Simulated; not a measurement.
# BN (P6_3mc): equation of state with a fit from a Python script

Where is the equilibrium volume of BN (P6_3mc), and how stiff is it? A script is to give an equation of state with a fit; the system is BN (P6_3mc).

The COD entry's cell or inner coordinates are ideal or old and differ from later refinements, so a difference from it is no clean test against experiment.

All numbers are computed with an electronic-structure code through its Python package. Level of theory: DFT PBE, plane waves, PAW.

**Experimental background.**

Q: What are the lattice constants?
A: High-resolution electron microscopy of a relaxed epitaxial film on c-plane sapphire gives approximately a = 2.58 Å and c = 4.29 Å [2]. The c value is unusually long, as bulk samples usually give about 4.2 Å. Zero-point motion lengthens both constants by roughly 0.01 Å over a static calculation, but it is present in film and bulk alike and so doesn't explain the excess.

Q: How stiff is it?
A: A Young's modulus of about 860 GPa is quoted from earlier work on a millimetre-size bulk crystal of 98% purity [2]. Nanoindentation of the sapphire-supported film along [0001], to a depth of only 15 nm, gives 339 GPa [2]. The film value lies even below the modulus of sapphire, roughly 400 GPa, so the substrate alone can't explain it; defects in the film may contribute. The bulk value is the better one for comparison with a perfect crystal.

Q: When does hexagonal BN transform?
A: On compression at room temperature, a Raman frequency drops abruptly near 13 GPa, with small hysteresis [1]. The authors believe that the new phase is wurtzite, citing earlier x-ray work and calculations [1]. This onset need not match a computed enthalpy crossing.

Q: How does the Raman mode then shift?
A: It rises by about 3.8 cm⁻¹/GPa above the transition [1].

Sources

[1] "Comparative High Pressure Raman Study of Boron Nitride Nanotubes and Hexagonal Boron Nitride" (2006, arXiv:cond-mat/0603223)
[2] "Chemically stabilized epitaxial wurtzite-BN thin film" (2018, arXiv:1801.09329)

The runs below aren't set against these values.

### Step 1. The structure

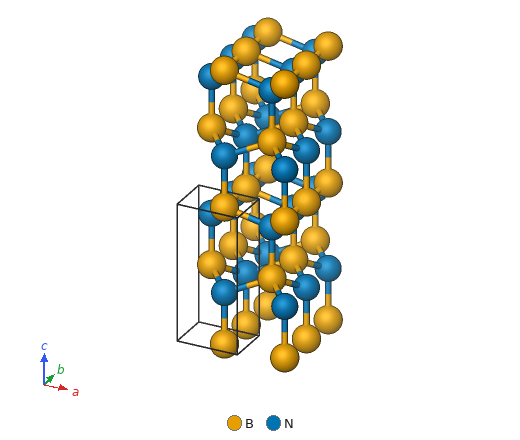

The structure that the script starts from, seen slightly off an axis (boron amber, nitrogen blue). 2×3×2 cells are drawn. Atoms on cell faces are repeated.

The script holds or builds the structure itself.

### Step 2. The code

eos_bn.py

```python
"""Bulk modulus of BN from an E(V) curve."""

import dft
import numpy as np

VECTORS = np.array([
    [2.536, 0.0, 0.0],
    [-1.268, 2.19624042, 0.0],
    [0.0, 0.0, 4.199],
])
SITES = [
    ("B", [2 / 3, 1 / 3, 0.0]),
    ("B", [1 / 3, 2 / 3, 0.5]),
    ("N", [2 / 3, 1 / 3, 0.375]),
    ("N", [1 / 3, 2 / 3, 0.875]),
]


def make_crystal(cell):
    crystal = dft.Crystal(lattice=dft.Lattice.of(cell))
    for symbol, position in SITES:
        crystal = crystal.atom(symbol, position)
    return crystal

# scale the volume, keep shape and fractions
volumes, energies, pressures = [], [], []
for scale in np.linspace(0.9, 1.1, 9):
    cell = VECTORS * scale ** (1 / 3)
    job = (
        make_crystal(cell).calculation()
        .occupations("Fixed")
        .basis(500)
        .kpoints(12, 12, 6)
        .stress()
    )
    data = job.run(threads=1, pin="off").report
    volumes.append(abs(np.linalg.det(cell)) / len(SITES))
    energies.append(data["free_energy_ev"] / len(SITES))
    pressures.append(np.trace(data["stress_gpa"]) / 3)
    print(f"V = {volumes[-1]:8.4f} A^3/atom  F = {energies[-1]:.5f} eV/atom  P = {pressures[-1]:8.3f} GPa")

# third-order Birch-Murnaghan: a cubic in V^(-2/3)
x = np.array(volumes) ** (-2 / 3)
poly = np.polynomial.Polynomial.fit(x, energies, 3).convert()
roots = poly.deriv().roots()
x0 = min((r.real for r in roots if abs(r.imag) < 1e-9 and poly.deriv(2)(r.real) > 0), key=lambda r: abs(r - x.mean()))
v0 = x0 ** -1.5
b0 = 4 / 9 * poly.deriv(2)(x0) * v0 ** (-7 / 3) * 160.21766
b1 = 4 + 2 / 3 * x0 * poly.deriv(3)(x0) / poly.deriv(2)(x0)
print(f"V0 = {v0:.4f} A^3/atom, B0 = {b0:.1f} GPa, dB/dP = {b1:.2f}")
```

### Step 3. The calls as engine input

The package turns the script's settings into the engine's input (first run):

```yaml
crystal:
  lattice:
    - [2.448481079359877, 0.0, 0.0]
    - [-1.2242405396799385, 2.12044681155181, 0.0]
    - [0.0, 0.0, 4.054089925959039]
  atoms:
    - { symbol: B, position: [0.6666666666666666, 0.3333333333333333, 0.0] }
    - { symbol: B, position: [0.3333333333333333, 0.6666666666666666, 0.5] }
    - { symbol: "N", position: [0.6666666666666666, 0.3333333333333333, 0.375] }
    - { symbol: "N", position: [0.3333333333333333, 0.6666666666666666, 0.875] }
basis:
  ecutwfc: 500.0
kpoints:
  mp_grid:
    grid: [12, 12, 6]
scf:
  occupations:
    method: fixed
output:
  stress: true
```

### Step 4. Launch

Command:

```sh
python eos_bn.py
```

The program printed:

```text
V =   5.2621 A^3/atom  F = -271.00574 eV/atom  P =   59.087 GPa
V =   5.4082 A^3/atom  F = -271.05262 eV/atom  P =   44.003 GPa
V =   5.5544 A^3/atom  F = -271.08653 eV/atom  P =   30.589 GPa
V =   5.7006 A^3/atom  F = -271.10889 eV/atom  P =   18.649 GPa
V =   5.8468 A^3/atom  F = -271.12096 eV/atom  P =    8.014 GPa
V =   5.9929 A^3/atom  F = -271.12386 eV/atom  P =   -1.464 GPa
V =   6.1391 A^3/atom  F = -271.11860 eV/atom  P =   -9.913 GPa
V =   6.2853 A^3/atom  F = -271.10605 eV/atom  P =  -17.446 GPa
V =   6.4314 A^3/atom  F = -271.08701 eV/atom  P =  -24.161 GPa
V0 = 5.9693 A^3/atom, B0 = 372.0 GPa, dB/dP = 3.68
```

It took 18 s on 1 thread of Arm Neoverse V2, shared host; peak memory 0.37 GiB.

### Step 5. What changed from run to run

The engine's inputs for some of the other runs:

Run 5, against run 1:

```diff
@@ -3,3 +3,3 @@
-    - [2.448481079359877, 0.0, 0.0]
-    - [-1.2242405396799385, 2.12044681155181, 0.0]
-    - [0.0, 0.0, 4.054089925959039]
+    - [2.536, 0.0, 0.0]
+    - [-1.268, 2.19624042, 0.0]
+    - [0.0, 0.0, 4.199]
```

Run 8, against run 1:

```diff
@@ -3,3 +3,3 @@
-    - [2.448481079359877, 0.0, 0.0]
-    - [-1.2242405396799385, 2.12044681155181, 0.0]
-    - [0.0, 0.0, 4.054089925959039]
+    - [2.597877911209162, 0.0, 0.0]
+    - [-1.298938955604581, 2.2498282629427178, 0.0]
+    - [0.0, 0.0, 4.3014547906811]
```

Run 9, against run 1:

```diff
@@ -3,3 +3,3 @@
-    - [2.448481079359877, 0.0, 0.0]
-    - [-1.2242405396799385, 2.12044681155181, 0.0]
-    - [0.0, 0.0, 4.054089925959039]
+    - [2.6178623727973473, 0.0, 0.0]
+    - [-1.3089311863986737, 2.2671353143275406, 0.0]
+    - [0.0, 0.0, 4.334544204801285]
```

### Step 6. Run by run

From the records of these 9 runs:

```
run  volume (Å³/atom)  energy from run 6 (meV/atom)  pressure (GPa)  gap on the mesh (eV)  SCF cycles  CPU time (s)
  1             5.262                        118.13           59.09                  5.02           6           1.9
  2             5.408                         71.24           44.00                  5.08           6           1.8
  3             5.554                         37.33           30.59                  5.13           6           1.8
  4             5.701                         14.97           18.65                  5.18           6           1.8
  5             5.847                          2.90            8.01                  5.22           6             2
  6             5.993                          0.00           -1.46                  5.25           6           2.1
  7             6.139                          5.26           -9.91                  5.29           6           2.1
  8             6.285                         17.81          -17.45                  5.32           6           2.1
  9             6.431                         36.85          -24.16                  5.34           6           2.1
```

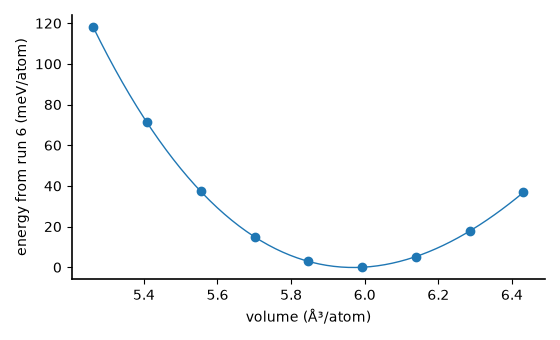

Energy against volume; the line is a third-order Birch-Murnaghan fit.

### Step 7. What came out

| quantity | value |
| --- | --- |
| runs compared | 9 |
| range of energy | 118.13 meV/atom |
| lowest point, volume (Å³/atom) | 5.993 |
| equilibrium volume (fit) | 5.97 Å³/atom |
| bulk modulus (fit) | 372 GPa |

In words: A third-order Birch-Murnaghan fit through the 9 points has its minimum at 5.97 Å³ an atom, 2.1 % above the typed cell, with a bulk modulus of 372 GPa and dB/dP = 3.7. From that minimum the energy rises by 118.2 meV an atom on the compressed side and 37.0 meV on the expanded side. Caveats:
- Shape and fractional positions are held along the curve, so the bulk modulus is an upper value where they are free to relax.
- Of the deposited cell: the entry's cell lengths or inner coordinates differ somewhat from later room-temperature determinations.
- Pressure is positive in compression.
- No functional is typed, so the default, PBE, holds.
- At these settings the cell as given stands under about 8 GPa, so it isn't at this functional's equilibrium volume.
